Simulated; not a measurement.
# Angle-resolved view of the (100) face of hcp Mg (12-atom slab), part 2 of 3

Wanted: the bands by layer, the work function or ionisation potential, and valence spectra of the (100) face of hcp Mg (12-atom slab).

DFT, PBEsol, plane-wave PAW, default files, scalar-relativistic.

So far, work function, upper face (eV): step 3 (relaxation) 3.68.

### Step 4. Bands by layer

This is the main run. States are solved along the surface zone's path and weighed by where they lie along the normal, since photoemission sees the top layers.

The input, input.yaml:

```yaml
crystal:
  lattice:
    - [3.2093, 0.0, 0.0]
    - [0.0, 5.2103, 0.0]
    - [0.0, 0.0, 30.8231217514]
  atoms:
    - { symbol: Mg, position: [0.0, 0.25, 0.7355916447] }
    - { symbol: Mg, position: [0.5, 0.75, 0.7122648145] }
    - { symbol: Mg, position: [0.5, 0.25, 0.6483598302] }
    - { symbol: Mg, position: [0.0, 0.75, 0.6212022991] }
    - { symbol: Mg, position: [0.0, 0.25, 0.560113646] }
    - { symbol: Mg, position: [0.5, 0.75, 0.530056823] }
    - { symbol: Mg, position: [0.5, 0.25, 0.469943177] }
    - { symbol: Mg, position: [0.0, 0.75, 0.439886354] }
    - { symbol: Mg, position: [0.0, 0.25, 0.3787977009] }
    - { symbol: Mg, position: [0.5, 0.75, 0.3516401698] }
    - { symbol: Mg, position: [0.5, 0.25, 0.2877351855] }
    - { symbol: Mg, position: [0.0, 0.75, 0.2644083553] }
kpoints:
  mp_grid: { grid: [12, 8, 1] }
scf:
  occupations: { method: fermi_dirac, width: 0.05 }
  n_extra_bands: 16
hamiltonian:
  xc: pbesol
  pseudopotentials: { kind: paw }
output:
  forces: true
  write_potential: true
  volumetric_format: []
  efg: { contact_densities: true }
  dos:
    projected: true
    de: 0.05
    e_range: [-30, 12]
    method: { smearing: { sigma: 0.15, scheme: gaussian } }
  eigenstates:
    kpoints:
      - [0.5, 0.0, 0.0]
      - [0.45833333, 0.0, 0.0]
      - [0.41666667, 0.0, 0.0]
      - [0.375, 0.0, 0.0]
      - [0.33333333, 0.0, 0.0]
      - [0.29166667, 0.0, 0.0]
      # [... 28 more points ...]
      - [0.5, 0.16666667, 0.0]
      - [0.5, 0.08333333, 0.0]
    e_range: [-8.0, 4.0]
    unfold:
      supercell_matrix: [[1, 0, 0], [0, 1, 0], [0, 0, 1]]
      layers:
        axis: 3
        edges: [0.134636, 0.319687, 0.44472, 0.55528, 0.680311, 0.865363]
```

Run with:

```
dft run input.yaml --threads 4 --pin off --max-ram 12288MiB --backend cpu --events-out ev --progress --plain --runs-dir out
```

Numbers of over 12 decimals in the logs are rounded to 6 here.

What it wrote:

```text
[...]
Crystal: 12 atoms, lattice volume = 515.406 Å³
Basis set: ecut = 420 eV, 10141 PW (Γ), exchange–correlation on 48×72×432 points (8 copies of the dense FFT grid, shifted against one another)
Bands: 76, of which v1, the nominal top of the filled ones, is band 60 counted from 1 (59 counted from 0)
Symmetry: 8 space group operations
[...]
k-points: 35 of 96
[...]
SCF iter   1: F=—  HF=-22943.137055 eV  |F-HF|=—  |Δ(HF+E_count)|=         —  Δρ=1.49e-3  dr2=1.36e-2  ethr=1.77e-3  ⟨swp⟩=13.3  Hψ=13856  notcnv=0  defer=66
[...]
SCF iter   6: F=-22943.134053 eV  HF=-22943.134053 eV  |F-HF|=7.95e-9  |Δ(HF+E_count)|=   1.81e-7  Δρ=1.54e-6  dr2=4.60e-8  ethr=8.33e-11  ⟨swp⟩=19.8  Hψ=19072  notcnv=0
SCF 1 converged in 6 iterations: F = -22943.134053 eV  dr2 = 4.60e-8
[...]
SCF converged after 6 iterations
Free energy (F): -22943.134053 eV
[...]
Internal energy: -22943.078936 eV  (E = F + TS)
E sigma→0 (E₀):  -22943.106495 eV
Entropy (-TS):   -0.055117 eV (-4.593 meV/atom)
Fermi energy:    1.344922 eV
[...]
--- Forces (eV/Å), atoms counted from 1 ---
  atom   1  Mg     0.00000000    -0.00000000    -0.01865252
  atom   2  Mg     0.00000000    -0.00000000    -0.02274683
  atom   3  Mg     0.00000000    -0.00000000    -0.03546740
  atom   4  Mg     0.00000000     0.00000000    -0.00578175
  atom   5  Mg     0.00000000     0.00000000    -0.08200931
  atom   6  Mg    -0.00000000    -0.00000000     0.05151404
  atom   7  Mg     0.00000000     0.00000000    -0.05151404
  atom   8  Mg    -0.00000000    -0.00000000     0.08200931
  atom   9  Mg    -0.00000000    -0.00000000     0.00578175
  atom  10  Mg    -0.00000000     0.00000000     0.03546740
  atom  11  Mg    -0.00000000     0.00000000     0.02274683
  atom  12  Mg    -0.00000000     0.00000000     0.01865252
  max |Σ_I F_I| component: 1.73e-17 eV/Å
[...]
atom   1  Mg V_zz =    +1.686642   η = 0.3888   by run symmetry: allowed
            electrostatic potential = -1093.872774 V   contact ρ = 7767.267878 e/Å³
  atom   2  Mg V_zz =    +0.727968   η = 0.1030   by run symmetry: allowed
            electrostatic potential = -1094.103761 V   contact ρ = 7766.463577 e/Å³
  atom   3  Mg V_zz =    -0.410440   η = 0.4358   by run symmetry: allowed
            electrostatic potential = -1094.191270 V   contact ρ = 7766.439264 e/Å³
  atom   4  Mg V_zz =    -0.260571   η = 0.3036   by run symmetry: allowed
            electrostatic potential = -1094.163742 V   contact ρ = 7766.106006 e/Å³
  atom   5  Mg V_zz =    -0.151170   η = 0.9100   by run symmetry: allowed
            electrostatic potential = -1094.210479 V   contact ρ = 7766.338855 e/Å³
  atom   6  Mg V_zz =    -0.136341   η = 0.3925   by run symmetry: allowed
            electrostatic potential = -1094.167026 V   contact ρ = 7766.196598 e/Å³
  atom   7  Mg V_zz =    -0.136341   η = 0.3925   by run symmetry: allowed
            electrostatic potential = -1094.167026 V   contact ρ = 7766.196598 e/Å³
  atom   8  Mg V_zz =    -0.151170   η = 0.9100   by run symmetry: allowed
            electrostatic potential = -1094.210479 V   contact ρ = 7766.338855 e/Å³
  atom   9  Mg V_zz =    -0.260571   η = 0.3036   by run symmetry: allowed
            electrostatic potential = -1094.163742 V   contact ρ = 7766.106006 e/Å³
  atom  10  Mg V_zz =    -0.410440   η = 0.4358   by run symmetry: allowed
            electrostatic potential = -1094.191270 V   contact ρ = 7766.439264 e/Å³
  atom  11  Mg V_zz =    +0.727968   η = 0.1030   by run symmetry: allowed
            electrostatic potential = -1094.103761 V   contact ρ = 7766.463577 e/Å³
  atom  12  Mg V_zz =    +1.686642   η = 0.3888   by run symmetry: allowed
            electrostatic potential = -1093.872774 V   contact ρ = 7767.267878 e/Å³
--- Band table (eV; the first three rows and the last of 35) ---
  k-point 0: bands = [... 56 lower, 0.0853, 0.2257, 0.5649, 0.6144, 1.0019, 1.2049, 1.3410, 1.8767, ... 12 higher]
  k-point 1: bands = [... 56 lower, -0.3765, -0.1822, 0.3989, 1.0995, 1.3822, 1.4266, 1.7317, 2.2538, ... 12 higher]
  k-point 2: bands = [... 56 lower, -1.1697, -0.6790, 0.0882, 0.3061, 1.3594, 1.4361, 2.7956, 2.8489, ... 12 higher]
  k-point 34: bands = [... 56 lower, 0.2044, 0.2044, 0.3914, 0.3914, 1.2712, 1.2712, 1.2876, 1.2876, ... 12 higher]
```

Wall time 43 s (4 threads of Arm Neoverse V1, shared host); peak memory 1.7 GiB; 2.8 min of CPU time.

This step gave:

| Item | Value |
| --- | --- |
| free energy | -22943.1341 eV |
| energy at zero smearing | -22943.1065 eV |
| smearing term TS | 0.05512 eV |
| Fermi energy | 1.345 eV |
| share of occupied states in no projected shell | 0.2646 of the occupied states in the window |
| DOS at the Fermi level | 6.562 states/eV/cell |
| work function, upper face | 3.648 eV |
| work function, lower face | 3.648 eV |

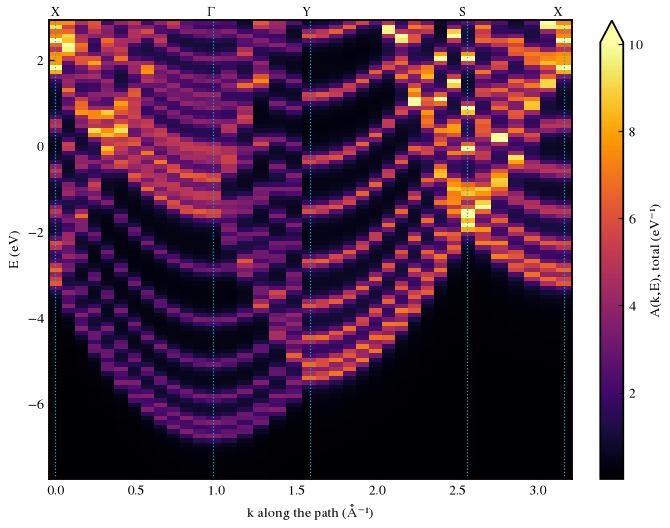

A(k,E), total over k along the path and E. Zero: Fermi level.

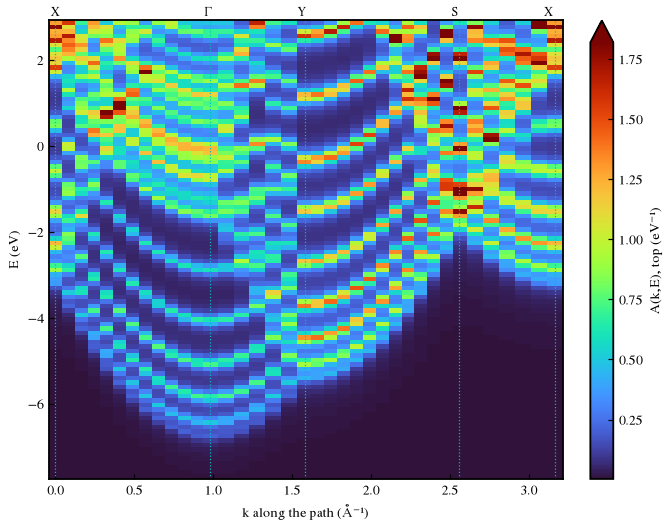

A(k,E), top over k along the path and E. Zero: Fermi level.

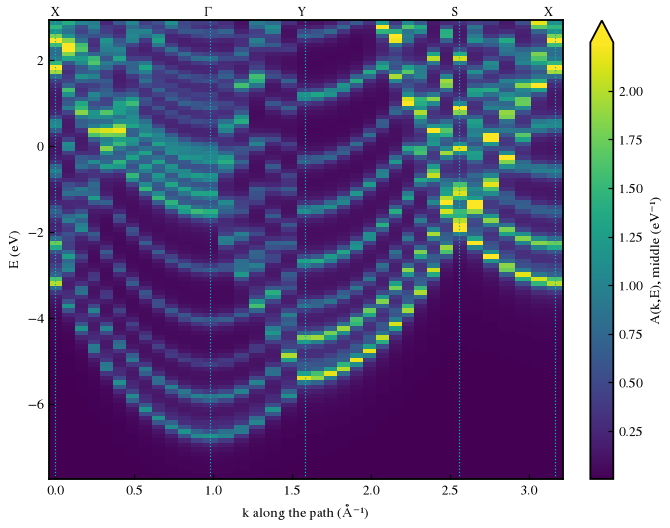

A(k,E), middle over k along the path and E. Zero: Fermi level.

Peaks of A(k,E) at the labelled points: for each region the eleven nearest the zero at most, each over 6 % of that point's highest, and the highest may be left out; weight and spread sum the levels within three half widths or 0.3 eV, so near peaks share levels. Peaks of the spectral function, the first 40 of 111 rows:

```
point  weight on  E (eV)  A (1/eV)  weight near the peak  rms spread of levels (eV)
    X      total   -3.16     7.098                     3                      0.143
    X      total   -2.86     7.196                     2                      0.007
    X      total    -2.3     6.241                     2                      0.031
    X      total   -1.56     4.968                     2                       0.06
    X      total    -0.6     4.936                     2                      0.059
    X      total    0.48     4.893                     2                      0.061
    X      total    0.52     4.899                     2                      0.061
    X      total     1.8     12.75                     6                      0.135
    X      total    2.08     8.737                     5                      0.132
    X      total    2.46     10.23                     4                      0.123
    X      total    2.78     9.409                     4                      0.137
    X        top   -3.16     0.422                 0.249                      0.148
    X        top   -2.86     0.989                 0.286                      0.007
    X        top    -2.3      1.31                 0.428                      0.031
    X        top   -1.56     1.129                  0.46                       0.06
    X        top   -0.56     0.998                 0.404                      0.059
    X        top    0.52     0.832                 0.338                      0.061
    X        top    1.82     1.547                  0.79                      0.135
    X        top    2.08     1.286                 0.609                      0.123
    X        top    2.46     1.707                 0.695                      0.127
    X        top    2.76     1.786                 0.891                      0.148
    X     middle   -3.16     2.269                 0.734                      0.067
    X     middle    -2.3     1.825                 0.609                      0.031
    X     middle    -1.5     0.688                 0.265                       0.06
    X     middle   -0.62     0.974                 0.392                      0.059
    X     middle    0.46     1.063                 0.436                      0.061
    X     middle    0.52     1.062                 0.436                      0.061
    X     middle     1.8     3.091                 1.066                      0.081
    X     middle    2.46     2.665                 0.898                      0.068
    X     middle    2.78     1.493                 0.699                      0.152
    Γ      total   -1.58     6.514                     2                      0.029
    Γ      total   -1.24     5.283                     2                       0.07
    Γ      total   -1.14     5.251                     2                       0.07
    Γ      total   -0.76     6.817                     2                      0.025
    Γ      total   -0.34     4.672                     2                      0.102
    Γ      total   -0.12     5.355                     3                      0.139
    Γ      total   -0.04     5.114                     2                      0.068
    Γ      total    0.54     3.818                     1                          0
    Γ      total    0.92     4.056                     2                      0.132
    Γ      total    1.16     4.044                     2                      0.132
```

The DOS has structure finer than the step of the table below, so its rows give means over 0.5 eV, whole bins alone (the curve runs from -8.62 to 2.67 eV). Peaks (eV: height): total -1.23: 5.84, -0.03: 6.60, 1.07: 6.64, 1.77: 8.30, 2.48: 8.76; Mg 3s -3.33: 3.63, -2.83: 4.17, -0.03: 2.23, 2.58: 1.26; Mg 3p* -0.03: 4.38, 1.77: 6.87, 2.48: 7.55.

* holds the states left over by the projection beside any projected weight of its own. Table of DOS by E, zero at the Fermi level; means over each step; values in states/eV/cell:

```
E (eV)   total   Mg 3s   Mg 3p*
  -7.5       0       0        0
  -7.0  0.0754  0.0753   1.1e-4
  -6.5   0.909   0.907  0.00245
  -6.0    1.55    1.54  0.00834
  -5.5    2.08    2.06   0.0202
  -5.0    2.61    2.56   0.0444
  -4.5    2.78    2.70   0.0777
  -4.0    3.32    3.18    0.144
  -3.5    3.75    3.48    0.266
  -3.0    3.72    3.32    0.399
  -2.5    4.32    3.64    0.686
  -2.0    4.50    3.43     1.08
  -1.5    4.95    3.02     1.93
  -1.0    5.33    2.54     2.78
  -0.5    5.05    1.83     3.22
   0.0    5.98    1.99     3.99
   0.5    5.21    1.67     3.54
   1.0    6.37    1.66     4.70
   1.5    6.60    1.25     5.35
   2.0    6.03   0.897     5.14
```

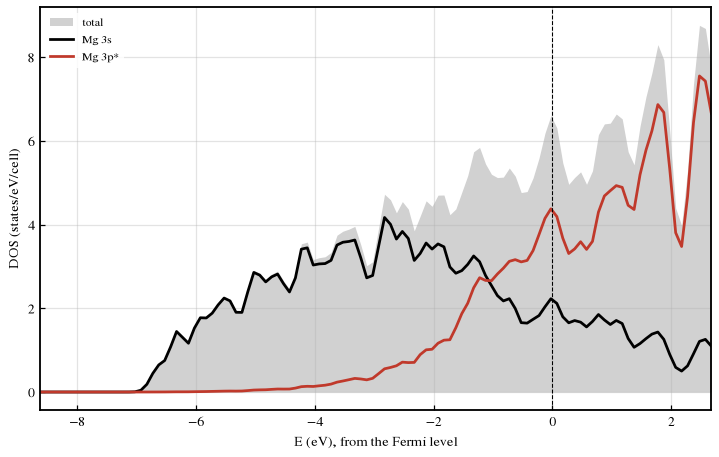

DOS, plotted against E.

This run's widths, added to any smearing of the DOS itself: Gaussian 0.35 eV, Lorentzian 0.1 eV plus 0.08 an eV of depth. Table of intensity by binding energy, zero at the Fermi level; values in % of the maximum within 13 eV:

```
binding energy (eV)  21.2 eV  40.8 eV  60 eV  1486.7 eV  8047.8 eV
                 -1     2.51     2.51   2.50       2.26       2.19
                  0     47.6     53.4   54.4       35.7       32.8
                  1     91.5     95.1   95.6       77.6       74.3
                  2     98.5     93.4   92.2       95.4       94.6
                  3     91.8     83.4   81.6       93.0       93.2
                  4     80.6     71.4   69.7       83.2       83.8
                  5     62.0     53.5   52.1       64.9       65.6
                  6     37.4     31.0   30.1       39.6       40.1
                  7     9.39     7.60   7.40       9.96       10.1
                  8     2.61     2.21   2.15       2.72       2.75
```

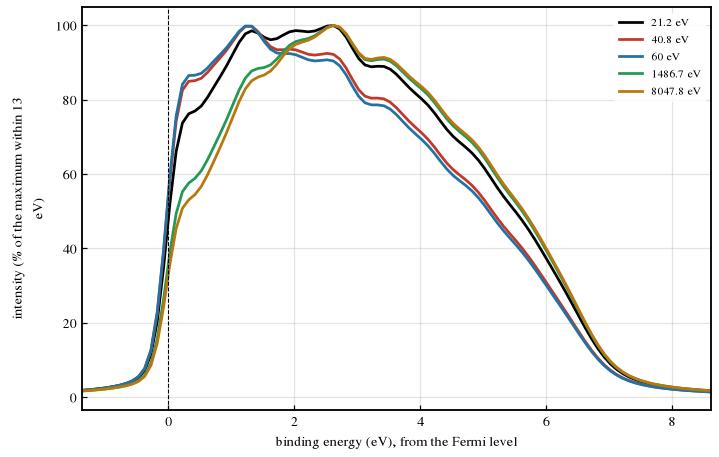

Intensity against binding energy.

Maxima picked by a test of local sharpness, so broad peaks and shoulders can be missing; peaks within 0.45 eV of a curve's cut are left out. Valence peaks, by row:

```
photon energy (eV)  binding energy (eV)  height (% of the maximum within 13 eV)  main shell  its share (%)
              21.2                  2.6                                     100       Mg 3s          94.61
              21.2                 1.35                                   98.53       Mg 3s          81.65
              40.8                 2.55                                   92.47       Mg 3s           90.7
              40.8                  1.3                                     100       Mg 3s          71.16
                60                 1.25                                     100       Mg 3s          68.11
              1487                  3.4                                   90.96       Mg 3s          99.36
              1487                 2.65                                     100       Mg 3s           98.8
              8048                  3.4                                    91.4       Mg 3s          99.87
              8048                 2.65                                     100       Mg 3s          99.75
```

The planar mean, electrostatic potential oscillates, so the rows of the table below give means over windows of 2.78 Å about each position, cut where the curve ends. Its maxima inside the range that stand out by 2 % of the span (Å: eV): 9.8: 0.163, 12.6: -0.107, 14.0: -6.34, 15.4: -0.163, 16.8: -6.34, 18.3: -0.107, 21.0: 0.163. Its minima: 8.6: -8.42, 11.4: -7.26, 13.7: -6.68, 14.4: -6.67, 16.4: -6.67, 17.1: -6.68, 19.4: -7.26, 22.3: -8.42.

From the Fermi level. The planar mean, electrostatic potential by z; means over each step:

```
z (Å)  planar mean, electrostatic potential (eV)
 1.39                                       3.65
 4.17                                       3.64
 6.95                                      0.253
 9.73                                      -4.23
12.51                                      -4.14
15.29                                      -4.06
18.07                                      -4.07
20.85                                      -4.14
23.63                                     -0.787
26.41                                       3.63
29.19                                       3.65
```

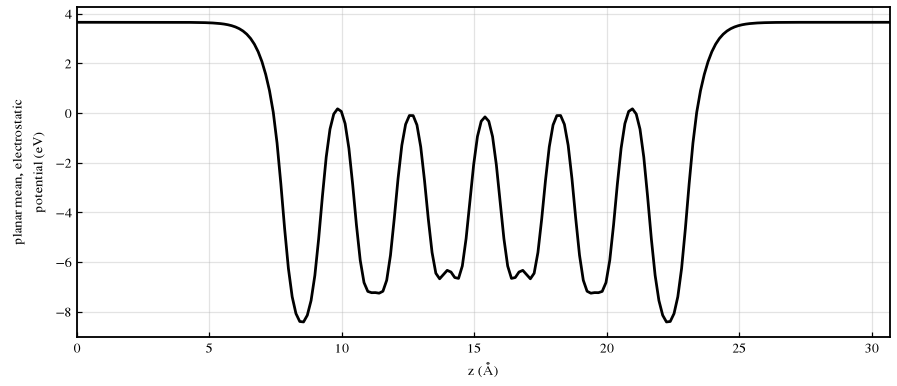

Planar mean, electrostatic potential against z.

[end of part 2 of 3]

[Logs are printed without paths, hosts, clocks, repeated set-up lines and the standing remarks that a program may print on its own settings, such as how far it seeks lower states.]

[Hosts, paths, dates, database ids (printed as entryN), source tags and the programs' standing remarks are cut or masked in the printed files.]

[Maps of the electrostatic potential energy from the program leave out the sawtooth potential of an applied field or a dipole correction, so their vacuum need not be flat; work functions include it.]
